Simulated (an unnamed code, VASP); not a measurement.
## Sc in two plane-wave programs

Wanted: the spread between two codes on one cell, functional and k mesh.

Program: the unnamed code. Level of theory: plane waves, with VASP 6.6.1 beside it; band structure at r2SCAN. Results are calculated unless marked as measured.

### 1. Set-up

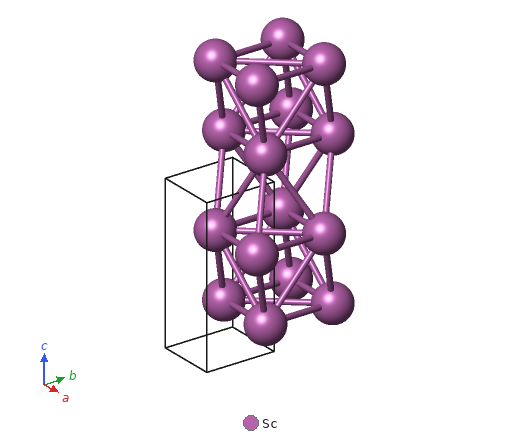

The cell as given, slightly off an axis (scandium purple). 2×2×2 cells are drawn.

Structure file:

```xyz
2
Lattice="3.3090 0.0000 0.0000 -1.6545 2.8657 0.0000 0.0000 0.0000 5.2733" Properties=species:S:1:pos:R:3 pbc="T T T"
Sc    0.0000    1.9105    1.3183
Sc    1.6545    0.9552    3.9550
```

### 2. VASP: band structure, r2SCAN

The same path points are solved in both programs, so levels can be compared one by one.

Lines of VASP's logs that name or quote its potential files are left out.

INCAR reads:

```
SYSTEM = Sc
PREC = Accurate
ENCUT = 400
EDIFF = 1E-06
NELM = 100
ISMEAR = -1
SIGMA = 0.05
LREAL = .FALSE.
ALGO = Normal
METAGGA = R2SCAN
LASPH = .TRUE.
NBANDS = 23
LORBIT = 11
LWAVE = .FALSE.
LCHARG = .FALSE.
KPAR = 2
```

POSCAR reads:

```
Sc
1.0
    3.3090000000      0.0000000000      0.0000000000
   -1.6545000000      2.8656780611      0.0000000000
    0.0000000000      0.0000000000      5.2733000000
Sc
2
Direct
    0.3333333333      0.6666666667      0.2500000000
    0.6666666667      0.3333333333      0.7500000000
```

KPOINTS reads:

```
Automatic mesh
0
Gamma
13 13 8
0 0 0
```

KPOINTS_OPT reads:

```
Line mode
16
Line-mode
Reciprocal
  0.00000000   0.00000000   0.00000000 GAMMA
  0.50000000   0.00000000   0.00000000 M

  0.50000000   0.00000000   0.00000000 M
  0.33333333   0.33333333   0.00000000 K

  0.33333333   0.33333333   0.00000000 K
  0.00000000   0.00000000   0.00000000 GAMMA

  0.00000000   0.00000000   0.00000000 GAMMA
  0.00000000   0.00000000   0.50000000 A

  0.00000000   0.00000000   0.50000000 A
  0.50000000   0.00000000   0.50000000 L

  0.50000000   0.00000000   0.50000000 L
  0.33333333   0.33333333   0.50000000 H

  0.33333333   0.33333333   0.50000000 H
  0.00000000   0.00000000   0.50000000 A

  0.50000000   0.00000000   0.50000000 L
  0.50000000   0.00000000   0.00000000 M

  0.33333333   0.33333333   0.00000000 K
  0.33333333   0.33333333   0.50000000 H
```

PAW data sets: Sc_sv (PBE family, release 64).

Launch:

```bash
$ mpirun -np 2 vasp_std
```

Numbers of over 12 decimals in the logs are rounded to 6 here.

What it wrote:

```text
[banner, memory and clock lines left out]
running    2 mpi-ranks, on    1 nodes
 distrk:  each k-point on    1 cores,    2 groups
 distr:  one band on    1 cores,    1 groups

 POSCAR found type information on POSCAR Sc
 POSCAR found :  1 types and       2 ions
|                                                                             |
|               ----> ADVICE to this user running VASP <----                  |
|                                                                             |
|     You enforced a specific xc type in the INCAR file but a different       |
|     [... a line on the potential file left out ...]
|     I HOPE YOU KNOW WHAT YOU ARE DOING!                                     |
|                                                                             |

 LDA part: xc-table for (None), standard interpolation
 POSCAR, INCAR and KPOINTS ok, starting setup
 FFT: planning ... GRIDC
 FFT: planning ... GRID_SOFT
 FFT: planning ... GRID
 WAVECAR not read
 entering main loop
       N       E                     dE             d eps       ncg     rms          rms(c)
DAV:   1     0.255376881260E+03    0.25538E+03   -0.97832E+03  4886   0.853E+02
DAV:   2    -0.191944746373E+02   -0.27457E+03   -0.26958E+03  4942   0.388E+02
DAV:   3    -0.288374855149E+02   -0.96430E+01   -0.94373E+01  7377   0.904E+01
DAV:   4    -0.289649446258E+02   -0.12746E+00   -0.12726E+00  6888   0.949E+00
DAV:   5    -0.289662151229E+02   -0.12705E-02   -0.12705E-02  6995   0.102E+00    0.968E+00
DAV:   6    -0.227833345400E+02    0.61829E+01   -0.52787E+00  6408   0.261E+01    0.208E+00
DAV:   7    -0.227138782506E+02    0.69456E-01   -0.37857E-01  7070   0.583E+00    0.111E+00
DAV:   8    -0.227200137883E+02   -0.61355E-02   -0.28755E-02  6575   0.150E+00    0.356E-01
DAV:   9    -0.227215958958E+02   -0.15821E-02   -0.49745E-03  6526   0.760E-01    0.407E-02
DAV:  10    -0.227216245321E+02   -0.28636E-04   -0.33264E-04  6418   0.189E-01    0.409E-02
DAV:  11    -0.227216257520E+02   -0.12199E-05   -0.66297E-05  6622   0.917E-02    0.721E-03
DAV:  12    -0.227216306137E+02   -0.48617E-05   -0.42394E-06  5864   0.218E-02    0.117E-03
DAV:  13    -0.227216306766E+02   -0.62971E-07   -0.25502E-07  2898   0.504E-03
   1 F= -.22721631E+02 E0= -.22704579E+02  d E =-.341039E-01
 Start KPOINTS_OPT (optional k-point list driver)
k-point batch [1-105\144]
       N       E                     dE             ncg
DAV:   1    -0.207365509039E+05   -0.72749E+05     4862
DAV:   2    -0.499018665017E+05   -0.29165E+05     4846
DAV:   3    -0.508383015623E+05   -0.93644E+03     6297
DAV:   4    -0.508563445503E+05   -0.18043E+02     6710
DAV:   5    -0.508565667188E+05   -0.22217E+00     6705
DAV:   6    -0.508565696150E+05   -0.28962E-02     6744
DAV:   7    -0.508565696823E+05   -0.67316E-04     6460
DAV:   8    -0.508565696838E+05   -0.14639E-05     3998
DAV:   9    -0.508565696841E+05   -0.30197E-06     3577
k-point batch [106-144\144]
       N       E                     dE             ncg
DAV:   1     0.220248641703E+05   -0.34554E+05     1802
DAV:   2     0.109842364363E+05   -0.11041E+05     1802
DAV:   3     0.106367779029E+05   -0.34746E+03     2421
DAV:   4     0.106298736980E+05   -0.69042E+01     2551
DAV:   5     0.106298174571E+05   -0.56241E-01     2549
DAV:   6     0.106298165838E+05   -0.87332E-03     2569
DAV:   7     0.106298165630E+05   -0.20787E-04     2372
DAV:   8     0.106298165626E+05   -0.43228E-06     1461
```

OUTCAR, selected parts (step 2):

```text
ion  position               nearest neighbor table
   1  0.333  0.667  0.250-   2 3.26   2 3.26   2 3.26   2 3.26   2 3.26   2 3.26
   2  0.667  0.333  0.750-   1 3.26   1 3.26   1 3.26   1 3.26   1 3.26   1 3.26

  LATTYP: Found a hexagonal cell.
 ALAT       =     3.3090000000
 C/A-ratio  =     1.5936234512

 Subroutine GETGRP returns: Found 24 space group operations
 (whereof 12 operations were pure point group operations)

The static configuration has the point symmetry D_3d.
 The point group associated with its full space group is D_6h.

 Found    105 irreducible k-points:

   k-points           NKPTS =    105   k-points in BZ     NKDIM =    105   number of bands    NBANDS=     23

   dimension x,y,z NGX =    24 NGY =   24 NGZ =   36
   dimension x,y,z NGXF=    48 NGYF=   48 NGZF=   72

   ENCUT  =  400.0 eV  29.40 Ry    5.42 a.u.   5.40  5.40  8.60*2*pi/ulx,y,z

   NELECT =      22.0000    total number of electrons

 k-points in reciprocal lattice and weights: Automatic mesh
   0.00000000  0.00000000  0.00000000       0.001
   0.07692308  0.00000000  0.00000000       0.004
   0.15384615  0.00000000  0.00000000       0.004
   0.23076923  0.00000000  0.00000000       0.004
   0.30769231  0.00000000  0.00000000       0.004
   0.38461538 -0.00000000  0.00000000       0.004
   0.46153846  0.00000000  0.00000000       0.004
   0.07692308  0.07692308  0.00000000       0.004
   0.15384615  0.07692308  0.00000000       0.009
[...]
0.38461538  0.23076923  0.50000000       0.004
   0.30769231  0.30769231  0.50000000       0.004

 average (electrostatic) potential at core
       1 -51.5898       2 -51.5898

 E-fermi :   3.6405

 k-point     1 :       0.0000    0.0000    0.0000
  band No.  band energies     occupation
    ...
      6     -25.3647      2.00000
      7     -25.3647      2.00000
      8     -25.3522      2.00000
      9      -1.8386      2.00000
     10       1.9221      2.00000
     11       3.8967      0.01184
     12       5.4478      0.00000
     13       5.4479      0.00000
     14       5.5775      0.00000
     15       5.8878      0.00000
    ...

 k-point     2 :       0.0769    0.0000    0.0000
  band No.  band energies     occupation
    ...
      6     -25.3812      2.00000
      7     -25.3669      2.00000
      8     -25.3553      2.00000
      9      -1.7029      2.00000
     10       2.0369      2.00000
     11       3.8128      0.06176
     12       5.1878      0.00000
     13       5.5449      0.00000
     14       5.7472      0.00000
     15       5.8139      0.00000
    ...

 k-point     3 :       0.1538    0.0000    0.0000
  band No.  band energies     occupation
    ...
      7     -25.3732      2.00000
      8     -25.3648      2.00000
      9      -1.3062      2.00000
     10       2.3511      2.00000
     11       3.6095      1.30055
     12       4.7711      0.00000
     13       5.5529      0.00000
     14       5.8279      0.00000
     15       5.9067      0.00000
     16       5.9945      0.00000
    ...

  Total        0.1656096      0.1656096     -0.3163662      0.0000000      0.0000000     -0.0000000
  in kB        5.3062718      5.3062718    -10.1366413      0.0000000      0.0000000     -0.0000000
  external PRESSURE =       0.1586341 kB  Pullay stress =       0.0000000 kB

  energy-cutoff  :      400.00
  volume of cell :       50.00
      direct lattice vectors                 reciprocal lattice vectors
     3.309000000  0.000000000  0.000000000     0.302206105  0.174478776  0.000000000
    -1.654500000  2.865678061  0.000000000     0.000000000  0.348957552  0.000000000
     0.000000000  0.000000000  5.273300000     0.000000000  0.000000000  0.189634574

 POSITION                                       TOTAL-FORCE (eV/Angst)
 -----------------------------------------------------------------------------------
     -0.00000      1.91045      1.31832        -0.000000     -0.000000      0.000000
      1.65450      0.95523      3.95498         0.000000      0.000000      0.000000
 -----------------------------------------------------------------------------------
    total drift:                               -0.000000      0.000000     -0.000000

  FREE ENERGIE OF THE ION-ELECTRON SYSTEM (eV)
  ---------------------------------------------------
  free  energy   TOTEN  =       -22.7216306766 eV

  energy  without entropy=      -22.6875267556  energy(sigma->0) =      -22.70457872

 total charge
# of ion       s       p       d       tot
------------------------------------------
    1        2.260   6.114   0.949   9.323
    2        2.260   6.114   0.949   9.323
--------------------------------------------------
tot          4.520  12.227   1.899  18.646

[... 3 further parts left out ...]
```

The run ends at a pressure of 0.02 GPa.

### 3. The unnamed code: band structure, r2SCAN

The unnamed code runs on its default PAW (the set named soft_2) files.

The same cell, functional, mesh and smearing now go to the unnamed code, which takes its cutoff from its data sets.

input.yaml reads:

```yaml
crystal:
  lattice:
    - [3.309, 0.0, 0.0]
    - [-1.6545, 2.8656780611, 0.0]
    - [0.0, 0.0, 5.2733]
  atoms:
    - { symbol: Sc, position: [0.3333333333, 0.6666666667, 0.25] }
    - { symbol: Sc, position: [0.6666666667, 0.3333333333, 0.75] }
hamiltonian:
  xc: r2scan
  pseudopotentials: { kind: paw }
kpoints:
  mp_grid: { grid: [13, 13, 8] }
  band_path:
    path:
      - [0.0, 0.0, 0.0]
      - [0.13333, 0.0, 0.0]
      - [0.3, 0.0, 0.0]
      - [0.46667, 0.0, 0.0]
      - [0.46667, 0.06667, 0.0]
      - [0.41111, 0.17778, 0.0]
      - [0.35556, 0.28889, 0.0]
      - [0.28889, 0.28889, 0.0]
      - [0.17778, 0.17778, 0.0]
      - [0.06667, 0.06667, 0.0]
      - [0.0, 0.0, 0.03333]
      - [0.0, 0.0, 0.2]
      - [0.0, 0.0, 0.36667]
      - [0.0, 0.0, 0.5]
      - [0.16667, 0.0, 0.5]
      - [0.3, 0.0, 0.5]
      - [0.46667, 0.0, 0.5]
      - [0.46667, 0.06667, 0.5]
      - [0.41111, 0.17778, 0.5]
      - [0.35556, 0.28889, 0.5]
      - [0.28889, 0.28889, 0.5]
      - [0.17778, 0.17778, 0.5]
      - [0.06667, 0.06667, 0.5]
      - [0.5, 0.0, 0.46667]
      - [0.5, 0.0, 0.3]
      - [0.5, 0.0, 0.13333]
      - [0.33333, 0.33333, 0.0]
      - [0.33333, 0.33333, 0.16667]
      - [0.33333, 0.33333, 0.33333]
      - [0.33333, 0.33333, 0.5]
    npoints: 1
scf:
  occupations: { method: fermi_dirac, width: 0.05 }
  n_extra_bands: 7
output:
  forces: true
  stress: true
  eigenvalues: true
  write_density: true
  write_potential: true
  elf: true
  volumetric_format: npy
```

Launch:

```bash
$ dft run input.yaml --threads 2 --pin off --max-ram 4608MiB --backend cpu --events-out ev --progress --plain --runs-dir out
```

What it wrote:

```text
scf.n_extra_bands = 7 over 11 filled bands (N_el = 22.0): the run solves 18 bands
Engine: dft, aarch64-unknown-linux-gnu
Pseudopotentials: kind: paw
Pseudopotential: Sc, paw, valence charge 11, recommended cutoff 500 eV (meta_gga), Sc.paw
Functional definition: r2SCAN
  parameter k0 = 0.174
  parameter k1 = 0.065
  parameter a1 = 4.9479
  exchange = r2scan_x(k0 = k0, k1 = k1, a1 = a1)
  correlation = r2scan_c
Crystal: 2 atoms, lattice volume = 50.004 Å³
Basis set: ecut = 500 eV, 1255 PW (Γ), exchange–correlation on 100×100×160 points (64 copies of the dense FFT grid, shifted against one another)
Bands: 18, of which v1, the nominal top of the filled ones, is band 11 counted from 1 (10 counted from 0)
Symmetry: 24 space group operations
Space group: P63/mmc (ITA 194), of the structure as read, at distance tolerance 3.7e-5 Å
k-points: 105 of 1352
Non-local potential: Sc, projectors of the file, l = 0: 3, l = 1: 2, l = 2: 3, l = 3: 1
PAW form: soft (Blöchl's): semilocal exchange-correlation on the pseudo side does not see the compensation charge
PAW frozen core: Sc, regenerated for the run's functional (the file was generated under x = pbe(κ = 0.804, μ = 0.219515), c = pbe(β = 0.066725))
PAW one-centre angular grid: Sc, 590 points (default); XC on 160 Gauss nodes
Initial density: superposition of atomic densities (neutral atoms: chi_scale 0, normalization atom), corrected by the library's trained network
Initial wavefunctions: pseudopotential atomic-orbital guess
Functional: x = r2scan, c = r2scan; τ floored in thin density (d = 2e-4 eV/Å³)
SCF iter   1: F=—  HF=-4281.129880 eV  |F-HF|=—  |Δ(HF+E_count)|=         —  Δρ=1.11e-2  dr2=6.35e-2  dr2_τ=4.88e-3  ethr=1.77e-3  ⟨swp⟩=4.2  Hψ=8389  notcnv=0  defer=9
preconditioner: auto → none  [metal: Δε(μ)=0.015 eV  Ē_g=3.718 eV  σ=0.050 eV  W_gap=0.07  n_scr=8 (ndim 8)  ℏωp=12.9 eV  f_vac=0.000  D(μ)=4.13/eV (n_scr^D=42)  sad-step TF]
SCF iter   2: F=—  HF=-4281.157161 eV  |F-HF|=—  |Δ(HF+E_count)|=   2.73e-2  Δρ=4.94e-3  dr2=1.44e-2  dr2_τ=4.06e-4  ethr=2.89e-4  ⟨swp⟩=3.0  Hψ=4267  notcnv=0  defer=96
SCF iter   3: F=—  HF=-4281.154320 eV  |F-HF|=—  |Δ(HF+E_count)|=   2.84e-3  Δρ=7.38e-4  dr2=1.49e-4  dr2_τ=4.76e-5  ethr=6.56e-5  ⟨swp⟩=2.9  Hψ=3520  notcnv=0  defer=96
SCF iter   4: F=—  HF=-4281.154501 eV  |F-HF|=—  |Δ(HF+E_count)|=   1.81e-4  Δρ=1.77e-4  dr2=8.31e-6  dr2_τ=7.40e-7  ethr=6.79e-7  ⟨swp⟩=2.4  Hψ=2942  notcnv=0  defer=96
SCF iter   5: F=—  HF=-4281.154511 eV  |F-HF|=—  |Δ(HF+E_count)|=   9.77e-6  Δρ=2.23e-5  dr2=1.03e-7  dr2_τ=1.61e-8  ethr=3.78e-8  ⟨swp⟩=3.0  Hψ=2867  notcnv=0  defer=96
SCF iter   6: F=-4281.154511 eV  HF=-4281.154511 eV  |F-HF|=3.03e-9  |Δ(HF+E_count)|=   1.72e-7  Δρ=2.92e-6  dr2=4.18e-9  dr2_τ=2.64e-10  ethr=4.55e-10  ⟨swp⟩=9.4  Hψ=8986  notcnv=0
SCF 1 converged in 6 iterations: F = -4281.154511 eV  dr2 = 4.18e-9
  greatest PAW one-centre occupation: 0.998 electrons in one spin orbital (limit 2), on the Sc atom at site 1 (counted from 0), in its partial waves of l = 0
NSCF: frozen V_eff on 30 k-points
SCF converged after 6 iterations
Free energy (F): -4281.154511 eV
Harris-Foulkes:  -4281.154511 eV  (|F-HF|=3.03e-9)
Internal energy: -4281.120297 eV  (E = F + TS)
E sigma→0 (E₀):  -4281.137404 eV
Entropy (-TS):   -0.034214 eV (-17.107 meV/atom)
Fermi energy:    9.122580 eV
--- Per-component energies (eV) ---
  E_band       = -363.948767
  E_kinetic    = 519.662322
  E_local      = -1690.217912  (includes V_loc(G=0)·N_el)
  E_nonlocal   = 163.503010
  E_hartree    = 574.535494
  E_xc         = -199.581597
  E_vxc        = -282.065241  (∫ρ·V_xc dr)
  E_paw        = -1927.756941  (= ΣΔE_a)
  E_vpaw       = -242.508170  (= ΣTr[D̂ρ^β])
  E_aug_tail   = 0.000010  (compensation charges beyond the density's cutoff)
  E_vtau       = 18.603171  (kinetic-family band-sum trace: ∫τ·v_τ [+ j·A + Jᵃ·Aᵃ] dr)
  E_ewald      = -1720.787699
  E_core_change = -0.476984  (= ΣΔE_core)
  E_smearing   = -0.034214  (= −TS)
  E_closure    = -0.000000  (closes the sum)
  Σ components = -4281.154511   (vs F -4281.154511, Δ=0.00e0)
--- Forces (eV/Å), atoms counted from 1 ---
  atom   1  Sc    -0.00000000    -0.00000000     0.00000000
  atom   2  Sc     0.00000000     0.00000000     0.00000000
  max |Σ_I F_I| component: 0.00e0 eV/Å
--- Stress (GPa, compression-positive) ---
        0.430758       0.000000       0.000000
        0.000000       0.430758       0.000000
        0.000000       0.000000      -1.094651
  P = ⅓ Tr σ = -0.0777 GPa (-0.777 kbar)
--- Band table (eV; the first three rows and the last of 105) ---
  k-point 0: bands = [... 7 lower, -19.8849, 3.6581, 7.4156, 9.3740, 10.9251, 10.9251, 11.0549, 11.3629, ... 3 higher]
  k-point 1: bands = [... 7 lower, -19.9005, 3.7641, 7.2090, 9.4125, 10.8827, 10.8827, 10.9815, 11.3034, ... 3 higher]
  k-point 2: bands = [... 7 lower, -19.9067, 4.0756, 6.6628, 9.5531, 10.7743, 10.8202, 10.8202, 11.1596, ... 3 higher]
  k-point 104: bands = [... 7 lower, -19.9555, 8.5452, 8.5452, 9.1694, 9.1694, 9.3980, 9.3980, 11.6812, ... 3 higher]
```

The job ended after 13 s (2 threads of Arm Neoverse N1, shared host; peak memory 0.49 GiB).

### 4. Comparison

Known differences besides the PAW data sets themselves: VASP keeps PBE cores, the unnamed code makes them for the functional; the cutoff is 500 eV in the unnamed code and 400 eV in VASP. Total energies have different zeros and are not compared.

The two programs side by side:

| quantity | unnamed code | VASP | difference |
| --- | --- | --- | --- |
| pressure (GPa) | -0.08 | 0.02 | -0.09 |

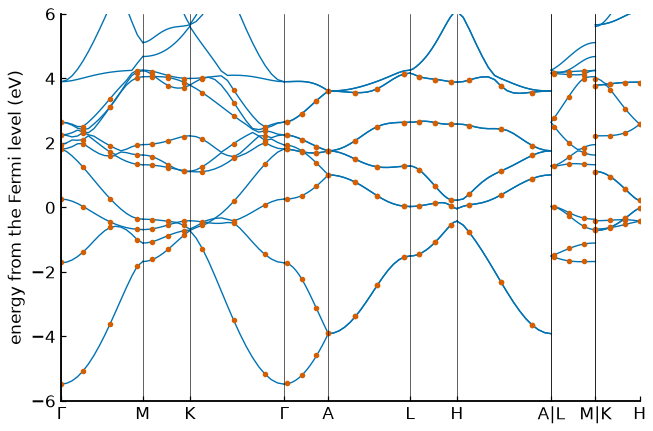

Bands from VASP (lines) and levels from the unnamed code (dots). Dots without a line are higher empty bands that the VASP plot leaves out.

Levels from 3 eV below to 2 eV above the Fermi level differ by 4 meV r.m.s. and 12 meV at most; each VASP level is matched to the nearest of the unnamed code, which flatters the figure a little. The unnamed code's pressure holds a Pulay correction of 0.09 GPa; VASP's holds none.

### 5. Further runs

An all-electron run, which needs no data sets, serves as referee.

| run | r.m.s. difference of levels near the Fermi level (meV) |
| --- | --- |
| as above | 4.4 |
| unnamed code's all-electron LAPW method | 3.6 |

The further unnamed-code run took 18 s on 2 threads of Arm Neoverse N1, shared host.

### 6. Summary of results

```yaml
r_m_s_difference_of_levels_near_the_fermi_level_band_structure_r2scan: 4.4 meV
```

What this shows: The r.m.s. difference of levels near the Fermi level is 4.4 meV (band structure, r2SCAN), within the 80 meV picked in this series as the mark of a large difference. For band structure, r2SCAN: no further run halves the r.m.s. difference of levels near the Fermi level; only the unnamed code's side was varied. The all-electron run, which needs no data set, lies 3.6 meV from VASP, against 4.4 for the unnamed code's PAW result. Differences of this kind measure data sets and numerical settings, not the functional's error against experiment.

[Lines on the potential files, build, host, timing and source positions are cut from VASP's logs without a mark.]

[Logs are printed without paths, hosts, clocks, repeated set-up lines and the standing remarks that a program may print on its own settings, such as how far it seeks lower states.]

[Hosts, paths, dates, database ids (printed as entryN), source tags and the programs' standing remarks are cut or masked in the printed files.]
